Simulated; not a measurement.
**GW calculation, with input and output: BN**

BN (F-43m, 2 atoms in the cell), computed with DFT, PBE, plane waves, PAW, no spin polarisation.

The structure derives from an entry of the Crystallography Open Database. Some settings of this run were made unusual or wrong on purpose. The geometry comes from this level: r2SCAN. Figures and captions count atoms from 1; the log counts them from 0 in places.

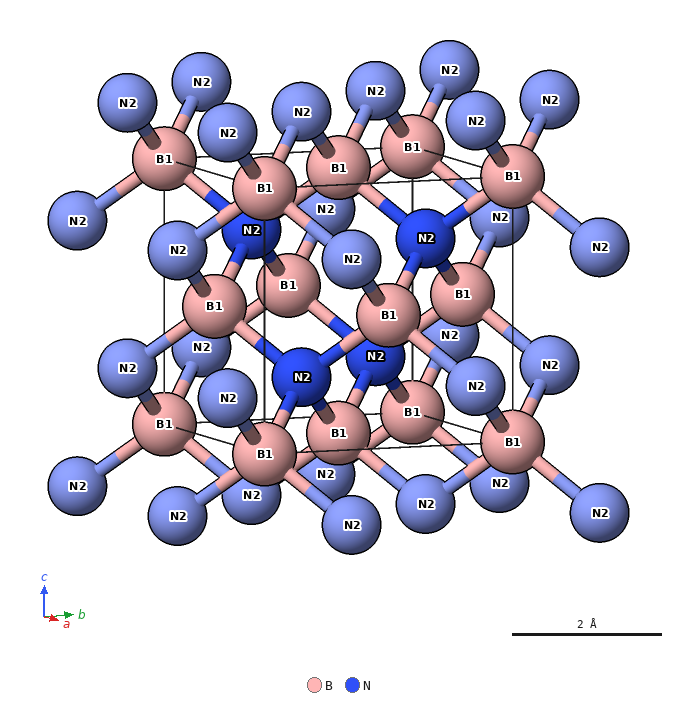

Fig. 1: The input geometry (ball-and-stick view of the cell 4 times as large as that of the calculation, set on its symmetry axes, seen slightly off an axis; neighbours outside the cell are drawn fainter; atoms are numbered from 1 in the order of the input). Near neighbours in the crystal (not all of them lie inside the picture): B has 4 N at 1.56 Å; N has 4 B at 1.56 Å.

## Input file
```yaml
crystal:
  lattice:
    - [0.0, 1.8048245542, 1.8048245542]
    - [1.8048245542, 0.0, 1.8048245542]
    - [1.8048245542, 1.8048245542, 0.0]
  atoms:
    - { symbol: B, position: [0.0, 0.0, 0.0] }
    - { symbol: "N", position: [0.25, 0.25, 0.25] }
kpoints:
  mp_grid: { grid: [4, 4, 4] }
hamiltonian:
  xc: pbe
scf:
  occupations: { method: fixed }
gw:
  n_empty_bands: 8
  ecut_chi: 80
  qp_bands: [v1, c1]
  qp_kpoints: band_edges
  screening: { model: contour_deformation }
```

Machine: 4 threads of an Arm (aarch64) CPU, shared host.

Command:
```bash
dft run input.yaml --threads 4 --pin off --max-ram 3686MiB --backend cpu --events-out ev --progress --plain --runs-dir out
```

## What the program printed
```
Engine: dft, aarch64-unknown-linux-gnu
Pseudopotentials: kind: paw
Pseudopotential: B, paw, valence charge 3, recommended cutoff 420 eV (normal), B.paw
Pseudopotential: N, paw, valence charge 5, recommended cutoff 420 eV (normal), N.paw
Functional definition: PBE
  parameter kappa = 0.804
  parameter beta = 0.06672455060314922
  exchange = pbe_x(kappa = kappa, mu = beta*pi^2/3)
  correlation = pbe_c(beta = beta)
Crystal: 2 atoms, lattice volume = 11.758 Å³
Basis set: ecut = 420 eV, 259 PW (Γ)
Bands: 8, of which v1, the nominal top of the filled ones, is band 4 counted from 1 (3 counted from 0)
Symmetry: 24 space group operations
Space group: F-43m (ITA 216), of the structure as read, at distance tolerance 2.3e-5 Å
k-points: 8 of 64 (time reversal used)
Non-local potential: B, projectors of the file, l = 0: 2, l = 1: 2, l = 2: 1
Non-local potential: N, projectors of the file, l = 0: 2, l = 1: 2, l = 2: 1
PAW form: soft (Blöchl's): semilocal exchange-correlation on the pseudo side does not see the compensation charge
PAW one-centre angular grid: B, 110 points (default); XC on 64 Gauss nodes
PAW one-centre angular grid: N, 110 points (default); XC on 64 Gauss nodes
Initial density: superposition of atomic densities (neutral atoms: chi_scale 0, normalization atom), corrected by the library's trained network
Initial wavefunctions: pseudopotential atomic-orbital guess
Functional: x = pbe(κ = 0.804, μ = 0.2195149727645171), c = pbe(β = 0.06672455060314922)
SCF iter   1: F=—  HF=-542.199492 eV  |F-HF|=—  |Δ(HF+E_count)|=         —  Δρ=3.91e-3  dr2=1.55e-3  ethr=1.77e-3  ⟨swp⟩=3.6  Hψ=360  notcnv=0  defer=12
preconditioner: auto → none  [insulator: Δε(μ)=4.478 eV  Ē_g=20.007 eV  n_scr=0 (ndim 8)  ℏωp=30.6 eV  f_vac=0.000  ε∞_Penn≈3.3]
SCF iter   2: F=—  HF=-542.199337 eV  |F-HF|=—  |Δ(HF+E_count)|=   1.55e-4  Δρ=1.66e-3  dr2=1.53e-4  ethr=1.93e-5  ⟨swp⟩=2.8  Hψ=169  notcnv=0  defer=13
SCF iter   3: F=—  HF=-542.199360 eV  |F-HF|=—  |Δ(HF+E_count)|=   2.34e-5  Δρ=6.95e-4  dr2=2.62e-5  ethr=1.91e-6  ⟨swp⟩=2.2  Hψ=90  notcnv=0  defer=13
SCF iter   4: F=—  HF=-542.199391 eV  |F-HF|=—  |Δ(HF+E_count)|=   3.09e-5  Δρ=1.07e-4  dr2=6.03e-7  ethr=3.28e-7  ⟨swp⟩=2.5  Hψ=97  notcnv=0  defer=1
iter 5 did not close the SCF: its close was put off for the readings that it lacked (scf_convergence_deferred on its scf_iter line)
SCF iter   5: F=-542.199392 eV  HF=-542.199392 eV  |F-HF|=1.22e-8  |Δ(HF+E_count)|=   1.06e-6  Δρ=1.05e-5  dr2=5.53e-9  ethr=7.54e-9  ⟨swp⟩=2.8  Hψ=94  notcnv=0  defer=2
SCF iter   6: F=-542.199392 eV  HF=-542.199392 eV  |F-HF|=4.75e-11  |Δ(HF+E_count)|=   1.39e-8  Δρ=7.37e-7  dr2=1.78e-11  ethr=6.92e-11  ⟨swp⟩=2.9  Hψ=299  notcnv=0
SCF 1 converged in 6 iterations: F = -542.199392 eV  dr2 = 1.78e-11
  greatest PAW one-centre occupation: 0.785 electrons in one spin orbital (limit 2), on the N atom at site 1 (counted from 0), in its partial waves of l = 0
NSCF: frozen V_eff on 8 k-points
G₀W₀ screening: q 1/8
G₀W₀ screening: q 2/8 (q-point 5)
G₀W₀ screening: q 3/8 (q-point 6)
G₀W₀ screening: q 4/8 (q-point 2)
G₀W₀ screening: q 5/8 (q-point 4)
G₀W₀ screening: q 6/8 (q-point 8)
G₀W₀ screening: q 7/8 (q-point 3)
G₀W₀ screening: q 8/8 (q-point 7)
G₀W₀ self-energy: k 1/5
G₀W₀ self-energy: k 2/5
G₀W₀ self-energy: k 3/5
G₀W₀ self-energy: k 4/5
G₀W₀ self-energy: k 5/5
NSCF: frozen V_eff on 1 k-points
SCF converged after 6 iterations
Free energy (F): -542.199392 eV
Harris-Foulkes:  -542.199392 eV  (|F-HF|=4.75e-11)
Internal energy: -542.199392 eV  (E = F + TS)
E sigma→0 (E₀):  -542.199392 eV
Fermi energy:    11.286596 eV
--- Per-component energies (eV) ---
  E_band       = 27.112014
  E_kinetic    = 186.234977
  E_local      = -175.222299  (includes V_loc(G=0)·N_el)
  E_nonlocal   = 56.538340
  E_hartree    = 49.192045
  E_xc         = -93.502255
  E_vxc        = -116.302156  (∫ρ·V_xc dr)
  E_paw        = -206.524391  (= ΣΔE_a)
  E_vpaw       = -22.521030  (= ΣTr[D̂ρ^β])
  E_aug_tail   = 0.000104  (compensation charges beyond the density's cutoff)
  E_ewald      = -358.915914
  E_smearing   = -0.000000  (= −TS)
  E_closure    = 0.000000  (closes the sum)
  Σ components = -542.199392   (vs F -542.199392, Δ=0.00e0)
--- Band table (eV; the first three rows and the last of 8) ---
  k-point 0: bands = ["-9.0098", "11.2866", "11.2866", "11.2866", "20.1114", "20.1114", "20.1114", "21.6730"]
  k-point 1: bands = ["-7.5237", "5.7819", "10.1508", "10.1508", "20.9565", "21.6387", "21.6387", "24.8994"]
  k-point 2: bands = ["-4.7633", "0.5370", "9.3321", "9.3321", "21.4651", "22.0075", "22.0075", "26.5742"]
  k-point 7: bands = ["-3.0742", "3.6659", "4.2762", "4.7371", "20.8996", "24.6135", "25.7977", "26.0041"]
--- G₀W₀: contour deformation, 5 samples at zero and on the imaginary axis and 2 off it, 64 q-points, 8 empty bands' worth ---
  eigenvalues of the whole cell's RPA ε∞ on this k-mesh (on a slab, of 1 + 4πα/V) = 5.1224, 5.1224, 5.1224; static W/v taken at q = 0 is 0.195221
  bands read: the sum over 12 bands ends inside a degenerate multiplet in 2 slots, whose members it reads at an even weight; the widest, k=0: bands 12 to 14 (counted from 1) at 1/3 each
  gw.qp_kpoints: band_edges: 5 of 8 stored k-points solved, in 1 pass; an edge of the gap read off the rows below is read off those points alone
    valence top: of the k-points left out ik 5 came nearest to being solved in a further pass, in band 4 (counted from 1, as in the quasiparticle table): it holds the edge there only if its correction is more favourable than any solved in that band by at least 2.107 eV; those differ by 0.655 eV
    conduction bottom: of the k-points left out ik 4 came nearest to being solved in a further pass, in band 5 (counted from 1, as in the quasiparticle table): it holds the edge there only if its correction is more favourable than any solved in that band by at least 3.097 eV; those differ by 0.833 eV
    ik  band        ε_KS         Σx   Σc(E_QP)       V_xc       Z   E_QP_lin       E_QP  E_QP is
     0     4     11.2866   -23.1181     3.9432   -19.3034  0.8316    11.4150    11.4151  root
     0     5     20.1114    -7.8219    -4.6088   -14.6941  0.8445    22.4014    22.3748  root
     1     4     10.1508   -22.7465     4.0698   -18.6465  0.8288    10.1206    10.1206  root
     1     5     20.9565    -9.3611    -4.7700   -16.1697  0.8386    23.0191    22.9952  root
     2     4      9.3321   -22.7664     4.2604   -18.3624  0.8256     9.1884     9.1885  root
     2     5     21.4651    -9.9695    -4.8414   -16.7821  0.8367    23.4592    23.4363  root
     3     4      8.2542   -22.2917     4.3358   -17.6640  0.8226     7.9618     7.9622  root
     3     5     18.0828    -7.9918    -4.3309   -14.1233  0.8499    19.8983    19.8833  root
     6     4      6.3493   -22.4064     4.7787   -17.1015  0.8127     5.8213     5.8231  root
     6     5     15.7392    -7.8682    -3.9923   -13.2907  0.8563    17.1777    17.1695  root
```

## Outcome

- outcome: converged
- space group (tolerance 0.01 Å): F-43m (216)
- electrons treated: 8
- free energy: −542.1994 eV
- Fermi energy: 11.287 eV
- gap on the k-point mesh: 4.45 eV
- quasiparticle gap on the mesh: 5.75 eV
- wall time: 0.68 s (CPU time 1.4 s)
- peak memory: 0.3 GiB

## Diagnosis

Some settings of this run were drawn to be unusual or wrong. It converged; results that depend on the unusual settings are not reference values. The GW levels are not extrapolated in basis or mesh.
